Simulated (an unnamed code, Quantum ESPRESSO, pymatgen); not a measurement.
# Which functional reproduces the cell of TiO2 (Anatase)?

The experiment: a structure determination of TiO2 (Anatase) (doi:10.1524/zkri.1972.136.3-4.273, 1972; from the Crystallography Open Database) gives coordinates of symmetry I4_1/amd and, in the standard setting, a = 3.7842 Å, c = 9.5146 Å, at 298.15 K. Of 3 other database entries left by a screen for date, conditions and known doubts (one for each paper, copies merged, outliers from papers on other subjects dropped), 3 agree within 0.3 % on the edges; their volumes differ by 0.0 to +0.1 %. The database also has entries of this formula in P4_2/mnm, Pbca and Pbcn, which weren't examined. The runs start from another database entry of the same phase, one of these (a = 3.7850 Å, c = 9.5196 Å). The calculations give a static lattice, without the thermal and zero-point expansion that the measured cell holds, so a cell somewhat smaller than measured can be the better one. How near does each level of theory come, and at what cost?

Method: plane-wave DFT, scalar-relativistic, without spin-orbit coupling; levels PBE, RPBE, r2SCAN, PBE-D3(BJ), PBE-D4 and r2SCAN+rVV10, program as each step says, in the unnamed code.

## 1. The starting structure

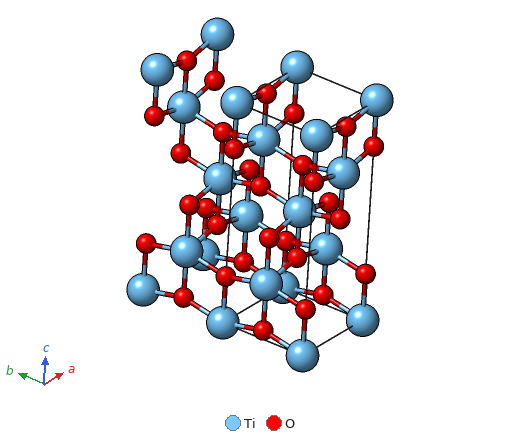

The starting structure, seen from a free direction (titanium blue, oxygen red). 1×2×1 cells are drawn. This picture shows the conventional cell, with its axes. Some periodic images of atoms are drawn too.

## 2. PBE, the base run

The work starts with PBE at the base settings of this series. The cutoff is 420 eV.

File input.yaml:

```yaml
crystal:
  lattice:
    - [-1.8925, 1.8925, 4.7598]
    - [1.8925, -1.8925, 4.7598]
    - [1.8925, 1.8925, -4.7598]
  atoms:
    - { symbol: Ti, position: [0.0, 0.0, 0.0] }
    - { symbol: Ti, position: [0.75, 0.25, 0.5] }
    - { symbol: O, position: [0.21017, 0.21017, 0.0] }
    - { symbol: O, position: [0.96017, 0.46017, 0.5] }
    - { symbol: O, position: [0.53983, 0.03983, 0.5] }
    - { symbol: O, position: [0.78983, 0.78983, 0.0] }
kpoints:
  mp_grid: { grid: [10, 10, 10] }
scf:
  occupations: { method: fermi_dirac, width: 0.05 }
hamiltonian:
  xc: pbe
  pseudopotentials: { kind: paw, paw: { folder: soft_1 } }
relax:
  f_tol: 0.01
  max_steps: 60
  cell: { stress_tol: 0.02 }
output:
  forces: true
  stress: true
  write_density: true
  write_potential: true
  elf: true
  volumetric_format: npy
```

Launch:

```bash
$ dft run input.yaml --threads 4 --pin off --max-ram 10240MiB --backend cpu --events-out ev --progress --plain --runs-dir out
```

Numbers of over 12 decimals in the logs are rounded to 6 here.

Log:

```text
Engine: dft, aarch64-unknown-linux-gnu
Pseudopotentials: kind: paw
Pseudopotential: Ti, paw, valence charge 12, recommended cutoff 420 eV (normal), soft_1/Ti.paw
Pseudopotential: O, paw, valence charge 6, recommended cutoff 420 eV (normal), soft_1/O.paw
Functional definition: PBE
  parameter kappa = 0.804
  parameter beta = 0.066725
  exchange = pbe_x(kappa = kappa, mu = beta*pi^2/3)
  correlation = pbe_c(beta = beta)
Crystal: 6 atoms, lattice volume = 68.190 Å³
Basis set: ecut = 420 eV, 1323 PW (Γ), exchange–correlation on 80×80×80 points (8 copies of the dense FFT grid, shifted against one another)
Bands: 30, of which v1, the nominal top of the filled ones, is band 24 counted from 1 (23 counted from 0)
Symmetry: 16 space group operations
Space group: I41/amd (ITA 141), of the structure as read, at distance tolerance 4.1e-5 Å
k-points: 102 of 1000
Non-local potential: Ti, projectors of the file, l = 0: 3, l = 1: 2, l = 2: 3, l = 3: 1
Non-local potential: O, projectors of the file, l = 0: 2, l = 1: 2, l = 2: 1
PAW form: soft (Blöchl's): semilocal exchange-correlation on the pseudo side does not see the compensation charge
PAW one-centre angular grid: Ti, 590 points (default); XC on 64 Gauss nodes
PAW one-centre angular grid: O, 110 points (default); XC on 64 Gauss nodes
Initial density: superposition of atomic densities (chi_scale 0.1, normalization cell, long waves kept (reshape's long-wave potential 0.00 eV rms))
Initial wavefunctions: pseudopotential atomic-orbital guess
Functional: x = pbe(κ = 0.804, μ = 0.219515), c = pbe(β = 0.066725)
SCF iter   1: F=—  HF=-7277.886948 eV  |F-HF|=—  |Δ(HF+E_count)|=         —  Δρ=6.22e-2  dr2=2.82e0  ethr=3.10e-3  ⟨swp⟩=4.9  Hψ=10684  notcnv=0
preconditioner: auto → none  [insulator: Δε(μ)=2.274 eV  Ē_g=9.794 eV  σ=0.050 eV  W_gap=1.00  n_scr=14 (ndim 8)  ℏωp=25.4 eV  f_vac=0.000  D(μ)=0.00/eV (n_scr^D=0)  ε∞_Penn≈7.7]
SCF iter   2: F=—  HF=-7277.403374 eV  |F-HF|=—  |Δ(HF+E_count)|=   4.84e-1  Δρ=2.55e-2  dr2=2.32e-1  ethr=3.10e-3  ⟨swp⟩=2.0  Hψ=5875  notcnv=0  defer=162
SCF iter   3: F=—  HF=-7277.470089 eV  |F-HF|=—  |Δ(HF+E_count)|=   6.67e-2  Δρ=8.18e-3  dr2=3.41e-2  ethr=4.84e-4  ⟨swp⟩=2.5  Hψ=4196  notcnv=0  defer=162
SCF iter   4: F=—  HF=-7277.483526 eV  |F-HF|=—  |Δ(HF+E_count)|=   1.34e-2  Δρ=8.14e-4  dr2=2.21e-4  ethr=7.11e-5  ⟨swp⟩=2.0  Hψ=4740  notcnv=0  defer=162
SCF iter   5: F=—  HF=-7277.483647 eV  |F-HF|=—  |Δ(HF+E_count)|=   1.21e-4  Δρ=1.48e-4  dr2=7.19e-6  ethr=4.61e-7  ⟨swp⟩=2.0  Hψ=5334  notcnv=0  defer=162
SCF iter   6: F=—  HF=-7277.483643 eV  |F-HF|=—  |Δ(HF+E_count)|=   4.31e-6  Δρ=2.42e-5  dr2=2.23e-7  ethr=1.50e-8  ⟨swp⟩=2.3  Hψ=4855  notcnv=0  defer=162
SCF iter   7: F=-7277.483643 eV  HF=-7277.483643 eV  |F-HF|=3.74e-9  |Δ(HF+E_count)|=   1.81e-7  Δρ=3.26e-6  dr2=3.61e-9  ethr=2.08e-10  ⟨swp⟩=8.0  Hψ=17734  notcnv=0
SCF 1 converged in 7 iterations: F = -7277.483643 eV  dr2 = 3.61e-9
  greatest PAW one-centre occupation: 0.999 electrons in one spin orbital (limit 2), on the Ti atom at site 1 (counted from 0), in its partial waves of l = 0
relax step   1: F+E_penalty+E_count = -7277.48364275 eV  Δ(F+E_penalty+E_count) = +0.000e0 eV  max|allowed force component| = 2.025e-1 eV/Å  Δτ_max = 0.0000 Å  P = +3.938 GPa  Ω = 68.190 Å³  (7 SCF iters, dr2 threshold 1.00e-7 eV, accepted)
[... from here on, the SCF cycles and remarks between the steps are left out ...]
relax step   2: F+E_penalty+E_count = -7277.50618468 eV  Δ(F+E_penalty+E_count) = -2.254e-2 eV  max|allowed force component| = 1.249e-1 eV/Å  Δτ_max = 0.0165 Å  P = +1.112 GPa  Ω = 69.304 Å³  energy of the carried Pulay correction = -2.790e-3 eV  (6 SCF iters, dr2 threshold 6.00e-7 eV, accepted)
relax step   3: F+E_penalty+E_count = -7277.51015403 eV  Δ(F+E_penalty+E_count) = -3.969e-3 eV  max|allowed force component| = 1.964e-3 eV/Å  Δτ_max = 0.0170 Å  P = -0.086 GPa  Ω = 69.951 Å³  energy of the carried Pulay correction = -4.392e-3 eV  (5 SCF iters, dr2 threshold 6.00e-7 eV, accepted)
relax step   4: F+E_penalty+E_count = -7277.51021474 eV  Δ(F+E_penalty+E_count) = -6.071e-5 eV  max|allowed force component| = 1.246e-3 eV/Å  Δτ_max = 0.0005 Å  P = -0.010 GPa  Ω = 69.933 Å³  energy of the carried Pulay correction = -4.347e-3 eV  (5 SCF iters, dr2 threshold 3.27e-8 eV, accepted)
relax step   5: F+E_penalty+E_count = -7277.51021996 eV  Δ(F+E_penalty+E_count) = -5.216e-6 eV  max|allowed force component| = 6.185e-4 eV/Å  Δτ_max = 0.0003 Å  P = +0.003 GPa  Ω = 69.933 Å³  energy of the carried Pulay correction = -4.345e-3 eV  (5 SCF iters, dr2 threshold 2.85e-9 eV, accepted)
relax step   6: F+E_penalty+E_count = -7277.51546803 eV  Δ(F+E_penalty+E_count) = -5.248e-3 eV  max|allowed force component| = 1.590e-3 eV/Å  Δτ_max = 0.0000 Å  P = +0.142 GPa  Ω = 69.933 Å³  stress off target by 2.36e-1 GPa  SCF on the basis re-selected at this cell (its energy is not comparable with the rows above)  (7 SCF iters)
relax step   7: F+E_penalty+E_count = -7277.51535252 eV  Δ(F+E_penalty+E_count) = +1.155e-4 eV  max|allowed force component| = 5.424e-4 eV/Å  Δτ_max = 0.0015 Å  P = +0.006 GPa  Ω = 69.999 Å³  energy of the carried Pulay correction = -1.755e-4 eV  (4 SCF iters, dr2 threshold 1.39e-7 eV, accepted)
relax step   8: F+E_penalty+E_count = -7277.51556426 eV  Δ(F+E_penalty+E_count) = -2.117e-4 eV  max|allowed force component| = 6.131e-4 eV/Å  Δτ_max = 0.0000 Å  P = +0.008 GPa  Ω = 69.999 Å³  stress off target by 2.52e-2 GPa  SCF on the basis re-selected at this cell (its energy is not comparable with the rows above)  (7 SCF iters)
relax step   9: F+E_penalty+E_count = -7277.51555233 eV  Δ(F+E_penalty+E_count) = +1.194e-5 eV  max|allowed force component| = 1.089e-5 eV/Å  Δτ_max = 0.0001 Å  P = -0.000 GPa  Ω = 70.004 Å³  energy of the carried Pulay correction = -1.270e-5 eV  (5 SCF iters, dr2 threshold 1.59e-9 eV, accepted)
relax step  10: F+E_penalty+E_count = -7277.51555910 eV  Δ(F+E_penalty+E_count) = -6.775e-6 eV  max|allowed force component| = 7.082e-6 eV/Å  Δτ_max = 0.0000 Å  P = +0.000 GPa  Ω = 70.004 Å³  stress off target by 1.62e-3 GPa  SCF on the basis re-selected at this cell (its energy is not comparable with the rows above)  (5 SCF iters)
basis re-selected at this cell: Δ(F+E_penalty+E_count) = -6.775e-6 eV, ΔP = +0.000 GPa vs the last step (what re-selecting the basis moved, of the pressure what is left beyond the Pulay correction that the steps carried, after the strain that the cell walked since its last selection, with what the two solves' SCF thresholds leave and, on support functions, any second-order correction that the steps lacked; it is no m [...]
SCF converged after 5 iterations
Free energy (F): -7277.515559 eV
Harris-Foulkes:  -7277.515559 eV  (|F-HF|=9.09e-12)
Internal energy: -7277.515559 eV  (E = F + TS)
E sigma→0 (E₀):  -7277.515559 eV
Fermi energy:    8.017725 eV
--- Per-component energies (eV) ---
  E_band       = -474.693437
  E_kinetic    = 1230.413310
  E_local      = -3725.152203  (includes V_loc(G=0)·N_el)
  E_nonlocal   = 322.668285
  E_hartree    = 1433.788217
  E_xc         = -520.005222
  E_vxc        = -658.008889  (∫ρ·V_xc dr)
  E_paw        = -2729.679667  (= ΣΔE_a)
  E_vpaw       = -512.193368  (= ΣTr[D̂ρ^β])
  E_aug_tail   = 0.002954  (compensation charges beyond the density's cutoff)
  E_ewald      = -3289.551232
  E_smearing   = -0.000000  (= −TS)
  E_closure    = 0.000000  (closes the sum)
  Σ components = -7277.515559   (vs F -7277.515559, Δ=0.00e0)
--- Forces (eV/Å), atoms counted from 1 ---
  atom   1  Ti    -0.00000000    -0.00000000     0.00000000
  atom   2  Ti     0.00000000    -0.00000000     0.00000000
  atom   3  O     -0.00000000     0.00000000    -0.00000708
  atom   4  O      0.00000000     0.00000000    -0.00000708
  atom   5  O      0.00000000     0.00000000     0.00000708
  atom   6  O      0.00000000     0.00000000     0.00000708
  max |Σ_I F_I| component: 4.12e-18 eV/Å
--- Stress (GPa, compression-positive) ---
       -0.000753       0.000000       0.000000
        0.000000      -0.000753       0.000000
       -0.000000      -0.000000       0.001616
  P = ⅓ Tr σ = 0.0000 GPa (0.000 kbar)
--- Band table (eV; the first three rows and the last of 102) ---
  k-point 0: bands = [... 20 lower, 6.1091, 6.1196, 6.4854, 6.4854, 9.0316, 9.6965, 10.8892, 10.8892, ... 2 higher]
  k-point 1: bands = [... 20 lower, 5.9104, 6.0269, 6.1662, 6.6006, 9.4396, 9.7590, 10.4659, 10.6682, ... 2 higher]
  k-point 2: bands = [... 20 lower, 5.3366, 5.7767, 6.3125, 6.7056, 9.7936, 10.0200, 10.1882, 10.4921, ... 2 higher]
  k-point 101: bands = [... 20 lower, 5.6688, 5.6688, 6.8031, 6.8031, 9.3534, 9.3534, 10.6126, 10.6126, ... 2 higher]
--- Relaxed structure (7 steps of the walk, 7 accepted, 3 SCFs on fresh bases) ---
  F+E_penalty+E_count = -7277.51555910 eV   max|allowed force component| = 7.082e-6 eV/Å   (the final SCF, on the basis selected at the relaxed cell)
  cell:  # Å, volume = 70.0035 Å³
    - [-1.899212, 1.899212, 4.851911]
    - [1.899212, -1.899212, 4.851911]
    - [1.899212, 1.899212, -4.851911]
  atoms:
    - { symbol: Ti, position: [0, 0, 0] }
    - { symbol: Ti, position: [0.75, 0.25, 0.5] }
    - { symbol: O, position: [0.206401, 0.206401, 0] }
    - { symbol: O, position: [0.956401, 0.456401, 0.5] }
    - { symbol: O, position: [0.543599, 0.043599, 0.5] }
    - { symbol: O, position: [0.793599, 0.793599, 0] }
```

The job ended after 36 s (4 threads of Arm Neoverse V1, shared host; peak memory 0.52 GiB; 2.3 min of CPU time).

Relaxation path:

```
step  energy less that of the first step (eV)  largest force component (eV/Å)  pressure (GPa)  volume (Å³)
   1                                   0.0000                          0.2025            3.94        68.19
   2                                  -0.0225                          0.1249            1.11        69.30
   3                                  -0.0265                          0.0020           -0.09        69.95
   4                                  -0.0266                          0.0012           -0.01        69.93
   5                                  -0.0266                          0.0006            0.00        69.93
  6*                                  -0.0318                          0.0016            0.14        69.93
   7                                  -0.0317                          0.0005            0.01        70.00
  8*                                  -0.0319                          0.0006            0.01        70.00
   9                                  -0.0319                          0.0000            0.00        70.00
 10*                                  -0.0319                          0.0000            0.00        70.00
```

Relaxation steps marked * repeat the geometry before them on a plane-wave basis chosen anew for their cell, so energy and pressure can jump there.

Forces are held to the 16 operations that the run works with; a distortion that breaks them can't arise in this run.

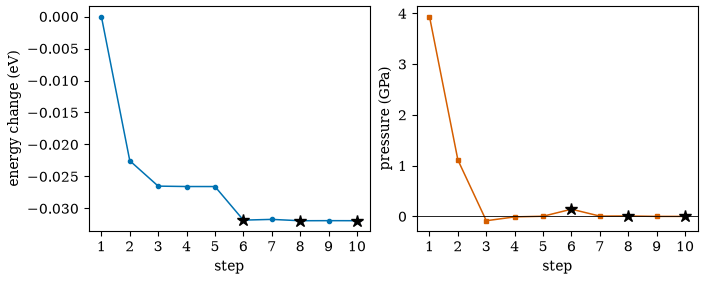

Energy and pressure along the relaxation. Stars mark steps on a basis chosen anew.

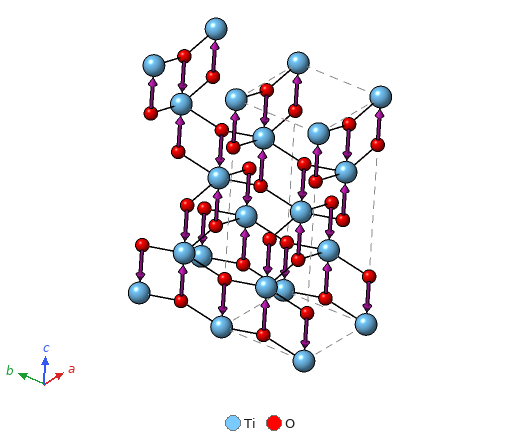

Displacements in the relaxation, exaggerated, measured against the changing cell; the longest in the cell stands for 0.04 Å. 1×2×1 conventional cells are drawn. Some periodic images of atoms are drawn too.

```
conventional cell, symmetrised  before  after  change
                         a (Å)   3.785  3.798  +0.4 %
                         b (Å)   3.785  3.798  +0.4 %
                         c (Å)   9.520  9.704  +1.9 %
              volume (Å³/atom)   11.36  11.67  +2.7 %
```

The atoms that moved most (Å, as changes of fractional coordinates times the final cell):

```
atom     dx     dy      dz  length
  O5  0.000  0.000   0.037   0.037
  O3  0.000  0.000  -0.037   0.037
  O6  0.000  0.000   0.037   0.037
  O4  0.000  0.000  -0.037   0.037
```

Final coordinates:

```cif
data_structure
_symmetry_space_group_name_H-M 'P 1'
_symmetry_Int_Tables_number 1
_cell_length_a 5.5457
_cell_length_b 5.5457
_cell_length_c 5.5457
_cell_angle_alpha 139.946
_cell_angle_beta 139.946
_cell_angle_gamma 57.936
_cell_volume 70.00
loop_
_atom_site_label
_atom_site_type_symbol
_atom_site_fract_x
_atom_site_fract_y
_atom_site_fract_z
_atom_site_occupancy
Ti1 Ti 0.00000 0.00000 0.00000 1
Ti2 Ti 0.75000 0.25000 0.50000 1
O3 O 0.20640 0.20640 0.00000 1
O4 O 0.95640 0.45640 0.50000 1
O5 O 0.54360 0.04360 0.50000 1
O6 O 0.79360 0.79360 0.00000 1
```

Conventional cell: a = 3.7984 Å (+0.38 %), c = 9.7038 Å (+1.99 %); volume 11.667 Å³ an atom.

PBE: volume error +2.8 %.

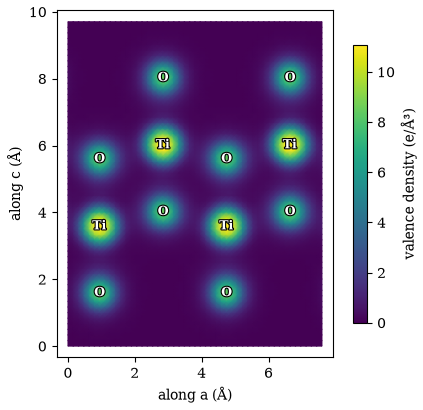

Valence density in the ac plane of the conventional cell at fractional y = 0.000, with atoms of Ti and O within 0.2 Å of it. It is the smooth field of the valence electrons, not physical close to the nuclei. The map starts off the cell's origin, so that atoms lie inside it.

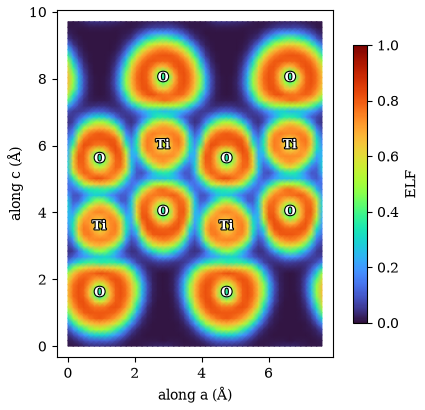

ELF in the ac plane of the conventional cell at fractional y = 0.000, with atoms of Ti and O within 0.2 Å of it. It is the smooth field of the valence electrons, not physical close to the nuclei. The map starts off the cell's origin, so that atoms lie inside it.

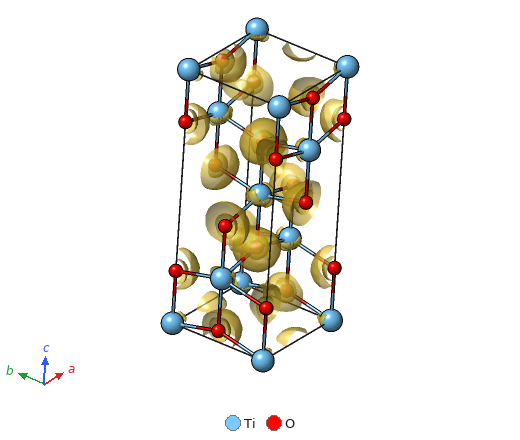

Surface of ELF = 0.75.

## 3. RPBE

RPBE strengthens the exchange enhancement, which loosens bonds further than PBE does.

Changes to input.yaml since step 2:

```diff
@@ -17,3 +17,3 @@
 hamiltonian:
-  xc: pbe
+  xc: rpbe
   pseudopotentials: { kind: paw, paw: { folder: soft_1 } }
@@ -26,5 +26 @@
   stress: true
-  write_density: true
-  write_potential: true
-  elf: true
-  volumetric_format: npy
```

Log:

```text
[...]
cell:  # Å, volume = 71.6529 Å³
    - [-1.911368, 1.911368, 4.903265]
    - [1.911368, -1.911368, 4.903265]
    - [1.911368, 1.911368, -4.903265]
  atoms:
    - { symbol: Ti, position: [0, 0, 0] }
    - { symbol: Ti, position: [0.75, 0.25, 0.5] }
    - { symbol: O, position: [0.205655, 0.205655, 0] }
    - { symbol: O, position: [0.955655, 0.455655, 0.5] }
    - { symbol: O, position: [0.544345, 0.044345, 0.5] }
    - { symbol: O, position: [0.794345, 0.794345, 0] }
[key lines of the parts left out:]
SCF converged after 7 iterations
Free energy (F): -7293.163082 eV
Fermi energy:    7.880078 eV
P = ⅓ Tr σ = 0.0024 GPa (0.024 kbar)
```

Wall time 25 s (4 threads); peak memory 0.49 GiB; 95 s of CPU time.

The PAW files were generated with PBE; the program regenerates their frozen core and local potential for this functional.

Conventional cell: a = 3.8227 Å (+1.02 %), c = 9.8065 Å (+3.07 %); volume 11.942 Å³ an atom.

RPBE: volume error +5.2 %, against +2.8 % for PBE; the edges move by 1.06 % at most.

## 4. PBE, fixed cell

Holding the starting cell shows how hard the functional pushes on it, and relaxing the atoms shows whether the given positions are at rest.

Changes to input.yaml since step 3:

```diff
@@ -17,3 +17,3 @@
 hamiltonian:
-  xc: rpbe
+  xc: pbe
   pseudopotentials: { kind: paw, paw: { folder: soft_1 } }
@@ -22,3 +22,2 @@
   max_steps: 60
-  cell: { stress_tol: 0.02 }
 output:
```

Log:

```text
[...]
--- Relaxed structure (4 steps of the walk, 4 accepted, 0 SCFs on fresh bases) ---
  F+E_penalty+E_count = -7277.48931228 eV   max|allowed force component| = 1.973e-3 eV/Å
  atoms:
    - { symbol: Ti, position: [0, 0, 0] }
    - { symbol: Ti, position: [0.75, 0.250000, 0.500000] }
    - { symbol: O, position: [0.208703, 0.208703, 0] }
    - { symbol: O, position: [0.958703, 0.458703, 0.5] }
    - { symbol: O, position: [0.541297, 0.041297, 0.500000] }
    - { symbol: O, position: [0.791297, 0.791297, 0] }
[key lines of the parts left out:]
SCF converged after 3 iterations
Free energy (F): -7277.489312 eV
Fermi energy:    8.367626 eV
P = ⅓ Tr σ = 4.6477 GPa (46.477 kbar)
```

The job ended after 7.5 s (4 threads; peak memory 0.47 GiB; 29 s of CPU time).

Fixed cell: the pressure is +4.6 GPa, so this level wants a larger cell; atoms move by 0.014 Å at most.

## 5. r2SCAN

The meta-GGA r2SCAN adds the kinetic-energy density and is more flexible than a GGA; it wants a higher cutoff. The cutoff is 500 eV.

Changes to input.yaml since step 4:

```diff
@@ -17,3 +17,3 @@
 hamiltonian:
-  xc: pbe
+  xc: r2scan
   pseudopotentials: { kind: paw, paw: { folder: soft_1 } }
@@ -22,2 +22,3 @@
   max_steps: 60
+  cell: { stress_tol: 0.02 }
 output:
```

Log:

```text
[...]
Crystal: 6 atoms, lattice volume = 68.190 Å³
Basis set: ecut = 500 eV, 1693 PW (Γ), FFT grids on a1+a3, a2+a3, a3, exchange–correlation on 120×120×160 points (64 copies of the dense FFT grid, shifted against one another)
Bands: 30, of which v1, the nominal top of the filled ones, is band 24 counted from 1 (23 counted from 0)
Symmetry: 16 space group operations
[...]
cell:  # Å, volume = 68.4322 Å³
    - [-1.889008, 1.889008, 4.794387]
    - [1.889008, -1.889008, 4.794387]
    - [1.889008, 1.889008, -4.794387]
  atoms:
    - { symbol: Ti, position: [0, 0, 0] }
    - { symbol: Ti, position: [0.75, 0.25, 0.5] }
    - { symbol: O, position: [0.207206, 0.207206, 0] }
    - { symbol: O, position: [0.957206, 0.457206, 0.5] }
    - { symbol: O, position: [0.542794, 0.042794, 0.5] }
    - { symbol: O, position: [0.792794, 0.792794, 0] }
[key lines of the parts left out:]
SCF converged after 6 iterations
Free energy (F): -7292.659287 eV
Fermi energy:    8.150071 eV
P = ⅓ Tr σ = -0.0005 GPa (-0.005 kbar)
```

Wall time 42 s (4 threads); peak memory 0.69 GiB; 2.7 min of CPU time.

The PAW files were generated with PBE; the program regenerates their frozen core for this functional.

Conventional cell: a = 3.7780 Å (-0.16 %), c = 9.5888 Å (+0.78 %); volume 11.405 Å³ an atom.

r2SCAN: volume error +0.5 %, against +2.8 % for PBE; the edges move by 1.19 % at most.

(Continued in part 2 of 2.)

[Logs are printed without paths, hosts, clocks, repeated set-up lines and the standing remarks that a program may print on its own settings, such as how far it seeks lower states.]

[Hosts, paths, dates, database ids (printed as entryN), source tags and the programs' standing remarks are cut or masked in the printed files.]

[Quantum ESPRESSO's closing line is left out.]

[This study's Quantum ESPRESSO runs used version 7.5.]
